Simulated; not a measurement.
# The crystal structure of EuAs

EuAs, hexagonal, space group P6̄2m (No. 189), a = 7.929 Å and c = 6.185 Å. This is the relaxed structure, by PBE.

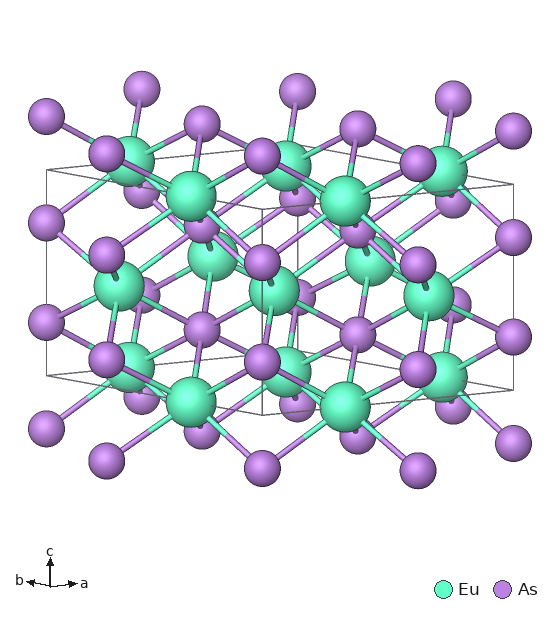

Thin lines mark the conventional cell. Atoms beyond the cell are drawn where they complete the neighbours of those inside.

## Questions

1. By how many As atoms is Eu surrounded, and in which shape?
2. And seen from As: to which atoms is it bound?
3. Which formula do these two numbers give?

## Answers

1. Six As, at the corners of a trigonal prism, 3.06–3.07 Å away.
2. To six Eu.
3. Each Eu has 6 bonds to As and each As has 6 to Eu, so there is 6/6 = 1 As for each Eu: EuAs.

The run says nothing on whether this crystal structure is the stable one.

The run (cell relaxation, PBE, spin-polarised, EuAs, 12 atoms, k-mesh 6×6×6, cutoff 420 eV) took 3 min on 4 threads of AMD EPYC 9R45 (Zen 5), shared host.
